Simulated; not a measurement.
# C₃H₃N (singlet): the correlation ladder, STO-3G, part 2 of 2

Gaussian basis; STO-3G, core rule «outside noble gas», up to 4 orbitals frozen. The steps go on from the part before.

### 10 CCSDTQ on RHF

in.yaml reads:

```yaml
crystal:
  periodic: [false, false, false]
  atoms:
    - {symbol: C, position_ang: [-0.147960, -1.728074, 0.000000]}
    - {symbol: C, position_ang: [0.598591, -0.614410, 0.000000]}
    - {symbol: C, position_ang: [0.013634, 0.692804, 0.000000]}
    - {symbol: H, position_ang: [-1.231569, -1.687618, 0.000000]}
    - {symbol: H, position_ang: [0.319607, -2.705854, 0.000000]}
    - {symbol: H, position_ang: [1.683497, -0.661556, 0.000000]}
    - {symbol: N, position_ang: [-0.453625, 1.778362, 0.000000]}
basis:
  gaussian: {orbitals: STO-3G}
magnetization: {spin_polarized: false}
correlation: {method: ccsdtq, electrons: outside_noble_gas}
```

Started as:

```
$ dft run in.yaml --threads 1 --pin off --events-out ev --progress --plain --max-ram 4096MiB --backend cpu
```

The program printed (excerpt; [...] marks lines left out):

```text
Functional definition: HF
  name "HF"
  cite "Fock, Z. Phys. 61, 126 (1930) doi:10.1007/BF01340294"
  parent pbe
[...]
423 factors; integrals over basis functions are off by at most 2.6e-8 eV
[...]
mean field -4561.27729479 eV, -167.6238488387 hartree, gradient 3.0e-6 eV, S^2 0.000000; 0 other end points of the search recorded, 0 dependent functions left out; unrestricted orbitals would lower it
4 core orbitals not correlated: weight in the atoms' cores, before any rotation towards them, 1.000 or more for the frozen orbitals, at most 0.000 for the correlated occupied ones
reference -4561.27729479 eV, -167.6238488387 hartree; 10, 10 occupied and 9, 9 virtual orbitals, 423 factors
second order -7.48415502 eV of doubles, -0.00000000 eV of singles
cycle   1  -7.83432929 eV  change   -3.5e-1 eV  update   9.4e-2
[...]
cycle  15  -8.63009709 eV  change   -1.1e-7 eV  update   1.7e-6
Total energy: -4569.90739188 eV, -167.9409990569 hartree
```

Wall time 39 s (1 thread of AMD EPYC 7R13, shared host); peak memory 0.62 GiB.

From the report: correlation -8.6301 eV; T1 0.006; largest double amplitude 0.18.

### 11 CCSDTQ on UHF

in.yaml, as its differences from that of step 10:

```diff
@@ -12,3 +12,3 @@
   gaussian: {orbitals: STO-3G}
-magnetization: {spin_polarized: false}
+magnetization: {spin_polarized: true, initial_magnetization: 0}
 correlation: {method: ccsdtq, electrons: outside_noble_gas}
```

Started as:

```
$ dft run in.yaml --threads 2 --pin off --events-out ev --progress --plain --max-ram 24576MiB --backend cuda --devices 0, --max-vram 18GiB
```

The program printed (excerpt; [...] marks lines left out):

```text
Functional definition: HF
  name "HF"
  cite "Fock, Z. Phys. 61, 126 (1930) doi:10.1007/BF01340294"
  parent pbe
[...]
423 factors; integrals over basis functions are off by at most 5.0e-8 eV
[...]
mean field -4561.65412275 eV, -167.6376970110 hartree, gradient 2.1e-6 eV, S^2 0.750652; 4 other end points of the search recorded, 0 dependent functions left out
determinant -4561.65412275 eV, -167.6376970110 hartree, with singles and doubles -4569.63647576 eV, -167.9310430735 hartree
determinant -4561.27729479 eV, -167.6238488387 hartree, with singles and doubles -4569.73153895 eV, -167.9345365811 hartree
4 core orbitals not correlated: weight in the atoms' cores, before any rotation towards them, 1.000 or more for the frozen orbitals, at most 0.000 for the correlated occupied ones
reference -4561.65412275 eV, -167.6376970110 hartree; 10, 10 occupied and 9, 9 virtual orbitals, 423 factors
second order -5.55261453 eV of doubles, -0.00000000 eV of singles
cycle   1  -6.26366252 eV  change   -7.1e-1 eV  update   1.3e-1
[...]
cycle  22  -8.25022118 eV  change   -9.5e-7 eV  update   5.6e-7
Total energy: -4569.90434393 eV, -167.9408870471 hartree
```

Wall time 3.5 min (1 × H100 (card shared with other runs) with 2 threads of AMD EPYC 7R13, shared host); peak host memory 1.6 GiB.

From the report: ⟨S²⟩ of the determinant 0.751 (pure singlet: 0.00); correlation -8.2502 eV; T1 0.078; largest double amplitude 0.21. The determinant is far from a pure spin state, so its energy mixes those of several spin states (harmless only where they are near-degenerate, as at dissociation).

### 12 CASSCF and MRCISD+Q, 8 electrons in 8 orbitals

in.yaml, as its differences from that of step 11:

```diff
@@ -12,3 +12,2 @@
   gaussian: {orbitals: STO-3G}
-magnetization: {spin_polarized: true, initial_magnetization: 0}
-correlation: {method: ccsdtq, electrons: outside_noble_gas}
+correlation: {method: fic_mrcisd_q, electrons: outside_noble_gas, active_space: {window: {electrons: 8, orbitals: 8}}}
```

Started as:

```
$ dft run in.yaml --threads 1 --pin off --events-out ev --progress --plain --max-ram 4096MiB --backend cpu
```

The program printed (excerpt; [...] marks lines left out):

```text
Functional definition: HF
  name "HF"
  cite "Fock, Z. Phys. 61, 126 (1930) doi:10.1007/BF01340294"
  parent pbe
[...]
316 factors; integrals over basis functions are off by at most 3.5e-5 eV
[...]
mean field -4561.27716108 eV, -167.6238439250 hartree, gradient 3.0e-6 eV, S^2 0.000000; 0 other end points of the search recorded, 0 dependent functions left out; unrestricted orbitals would lower it
reference -4561.27716108 eV, -167.6238439250 hartree; 14, 14 occupied and 9, 9 virtual orbitals, 316 factors
state -4566.20394771 eV, -167.8048999941 hartree
contracted CI cycle   1: correlation 0.00000000 eV, 0.0000000000 hartree, residual 1.40e1 eV
contracted CI cycle   2: correlation -3.29605816 eV, -0.1211279031 hartree, residual 2.84e0 eV
contracted CI cycle   3: correlation -3.44326732 eV, -0.1265377400 hartree, residual 7.07e-1 eV
contracted CI cycle   4: correlation -3.45136268 eV, -0.1268352391 hartree, residual 2.25e-1 eV
contracted CI cycle   5: correlation -3.45220356 eV, -0.1268661410 hartree, residual 6.51e-2 eV
contracted CI cycle   6: correlation -3.45227332 eV, -0.1268687046 hartree, residual 2.03e-2 eV
contracted CI cycle   7: correlation -3.45228049 eV, -0.1268689679 hartree, residual 6.58e-3 eV
contracted CI cycle   8: correlation -3.45228126 eV, -0.1268689962 hartree, residual 2.12e-3 eV
state -4566.20394771 eV, -167.8048999941 hartree; corrected -4569.88488166 eV, -167.9401718217 hartree
Total energy: -4569.88488166 eV, -167.9401718217 hartree
```

It took 3.8 s on 1 thread of AMD EPYC 7R13, shared host.

From the report: 2,468 determinants; active occupations 1.98, 1.93, 1.92, 1.87, 0.14, 0.08, 0.07, 0.02.

### 13 CASSCF and NEVPT4(SD), 8 electrons in 8 orbitals

in.yaml, as its differences from that of step 12:

```diff
@@ -12,2 +12,2 @@
   gaussian: {orbitals: STO-3G}
-correlation: {method: fic_mrcisd_q, electrons: outside_noble_gas, active_space: {window: {electrons: 8, orbitals: 8}}}
+correlation: {method: fic_nevpt4_sd, electrons: outside_noble_gas, active_space: {window: {electrons: 8, orbitals: 8}}}
```

The command is unchanged.

The program printed:

```text
Functional definition: HF
  name "HF"
  cite "Fock, Z. Phys. 61, 126 (1930) doi:10.1007/BF01340294"
  parent pbe
  exchange = exact_x
  correlation = 0
316 factors; integrals over basis functions are off by at most 3.5e-5 eV
mean field evaluation 1: about -4557.5545 eV, gradient 3.5e1 eV
mean field evaluation 2: about -4557.6228 eV, gradient 3.5e1 eV
mean field evaluation 4: about -4561.2452 eV, gradient 2.6e0 eV
mean field evaluation 8: about -4561.2797 eV, gradient 1.3e-2 eV
mean field -4561.27716108 eV, -167.6238439250 hartree, gradient 3.0e-6 eV, S^2 0.000000; 0 other end points of the search recorded, 0 dependent functions left out; unrestricted orbitals would lower it
reference -4561.27716108 eV, -167.6238439250 hartree; 14, 14 occupied and 9, 9 virtual orbitals, 316 factors
state -4566.20394771 eV, -167.8048999941 hartree
state -4566.20394771 eV, -167.8048999941 hartree; corrected -4569.74478213 eV, -167.9350232591 hartree
Total energy: -4569.74478213 eV, -167.9350232591 hartree
```

Wall time 3.7 s (1 thread of AMD EPYC 7R13, shared host).

From the report: 2,468 determinants; active occupations 1.98, 1.93, 1.92, 1.87, 0.14, 0.08, 0.07, 0.02.

### 14 CASSCF and NEVPT2, 8 electrons in 8 orbitals

in.yaml, as its differences from that of step 13:

```diff
@@ -12,2 +12,2 @@
   gaussian: {orbitals: STO-3G}
-correlation: {method: fic_nevpt4_sd, electrons: outside_noble_gas, active_space: {window: {electrons: 8, orbitals: 8}}}
+correlation: {method: sc_nevpt2, electrons: outside_noble_gas, active_space: {window: {electrons: 8, orbitals: 8}}}
```

The command is unchanged.

The program printed:

```text
Functional definition: HF
  name "HF"
  cite "Fock, Z. Phys. 61, 126 (1930) doi:10.1007/BF01340294"
  parent pbe
  exchange = exact_x
  correlation = 0
316 factors; integrals over basis functions are off by at most 3.5e-5 eV
mean field evaluation 1: about -4557.5545 eV, gradient 3.5e1 eV
mean field evaluation 2: about -4557.6228 eV, gradient 3.5e1 eV
mean field evaluation 4: about -4561.2452 eV, gradient 2.6e0 eV
mean field evaluation 8: about -4561.2797 eV, gradient 1.3e-2 eV
mean field -4561.27716108 eV, -167.6238439250 hartree, gradient 3.0e-6 eV, S^2 0.000000; 0 other end points of the search recorded, 0 dependent functions left out; unrestricted orbitals would lower it
reference -4561.27716108 eV, -167.6238439250 hartree; 14, 14 occupied and 9, 9 virtual orbitals, 316 factors
state -4566.20394771 eV, -167.8048999941 hartree
state -4566.20394771 eV, -167.8048999941 hartree; corrected -4568.89883381 eV, -167.9039352316 hartree
Total energy: -4568.89883381 eV, -167.9039352316 hartree
```

Wall time 3.4 s (1 thread of AMD EPYC 7R13, shared host).

From the report: 2,468 determinants; active occupations 1.98, 1.93, 1.92, 1.87, 0.14, 0.08, 0.07, 0.02.

### 15 The ladder

The yardstick is RCCSDTQ, where the cluster series has nearly closed. Rows without a time come out of other runs: HF, MP2 and CCSD of CCSD(T), CCSDT of CCSDT(Q), CASSCF and MRCISD of the multireference runs.

Differences are taken before rounding.

```
             method  energy from the lowest RHF (meV)  from RCCSDTQ (meV)           time
                RHF                               0.0             +8630.2               
                UHF                            -376.8             +8253.4               
               RMP2                           -7484.1             +1146.1               
               UMP2                           -5929.4             +2700.8               
               CISD                           -7376.4             +1253.8         0.42 s
              RCCSD                           -8454.6              +175.6               
              UCCSD                           -8392.3              +238.0               
           RCCSD(T)                           -8554.5               +75.7         0.27 s
           UCCSD(T)                           -8524.7              +105.6         0.76 s
            BCCD(T)                           -8553.7               +76.5         0.33 s
             RCCSDT                           -8561.9               +68.3               
             UCCSDT                           -8547.3               +82.9               
             CISDTQ                           -8517.8              +112.5     11 s (GPU)
          RCCSDT(Q)                           -8629.7                +0.5          1.9 s
          UCCSDT(Q)                           -8611.0               +19.2            8 s
            RCCSDTQ                           -8630.2                   0           39 s
            UCCSDTQ                           -8627.2                +3.0  3.5 min (GPU)
    CASSCF frontier                           -4926.8             +3703.4               
    NEVPT2 frontier                           -7621.7             +1008.6          3.4 s
NEVPT4(SD) frontier                           -8467.6              +162.6          3.7 s
    MRCISD frontier                           -8379.1              +251.2               
  MRCISD+Q frontier                           -8607.7               +22.5          3.8 s
```

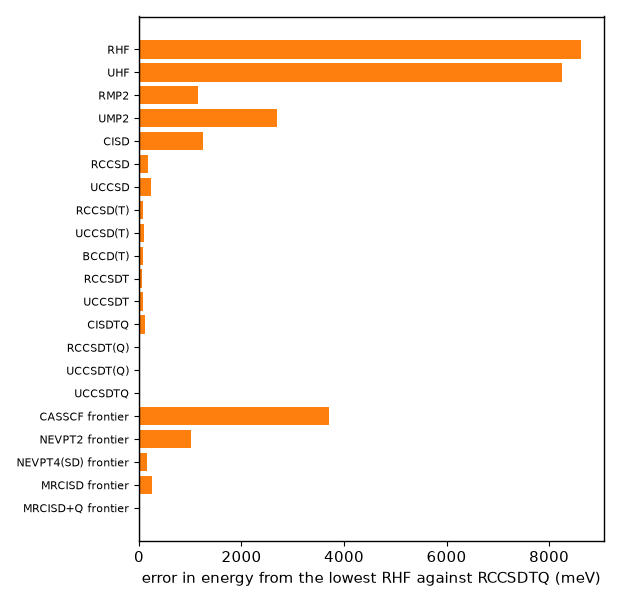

Deviations from RCCSDTQ, method by method.

Some runs used a GPU and others CPU threads alone; cost is compared among the CPU runs only.

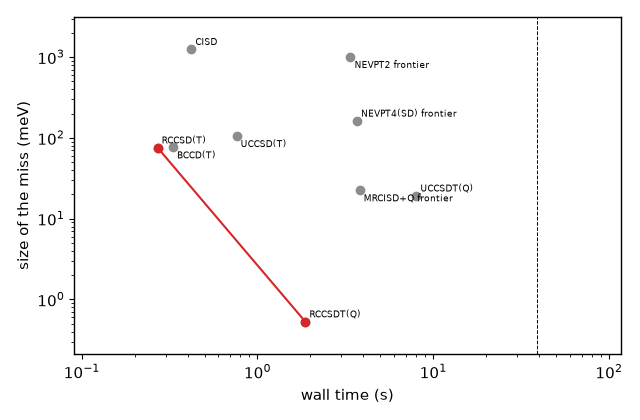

Miss against cost. Red marks the levels that no quicker level drawn beats (of those quicker than the yardstick), and the dashed line is the time of RCCSDTQ. Times are from a shared host.

### 16 Outcome

The summary covers parts 1 to 2.

```
                         quantity                                             value
     RCCSDTQ below the RHF energy                                        -8.6302 eV
                RMP2 from RCCSDTQ                                       +1146.1 meV
                UMP2 from RCCSDTQ                                       +2700.8 meV
               RCCSD from RCCSDTQ                                        +175.6 meV
            RCCSD(T) from RCCSDTQ                                         +75.7 meV
            UCCSD(T) from RCCSDTQ                                        +105.6 meV
           RCCSDT(Q) from RCCSDTQ                                          +0.5 meV
           UCCSDT(Q) from RCCSDTQ                                         +19.2 meV
     NEVPT2 frontier from RCCSDTQ                                       +1008.6 meV
 NEVPT4(SD) frontier from RCCSDTQ                                        +162.6 meV
   MRCISD+Q frontier from RCCSDTQ                                         +22.5 meV
levels within 1 kcal/mol (43 meV)  RCCSDT(Q), UCCSDT(Q), UCCSDTQ, MRCISD+Q frontier
                    T1 diagnostic                                             0.006
```

RCCSD(T) misses by +75.7 meV, 0.9 % of the correlation energy. CCSD(T) misses by +75.7 meV on the restricted determinant and by +105.6 meV on the unrestricted one; the two need not hold the same state or core. Of the multireference levels listed MRCISD+Q frontier comes nearest in total energy (+22.5 meV), which doesn't show that its space is the better one. These misses are within one basis, not against nature.

RCCSDT(Q) reaches 0.5 meV from the reference in 1.9 s, where RCCSDTQ took 39 s; the quickest level in the cost chart, RCCSD(T), takes 0.27 s and misses by 75.7 meV.
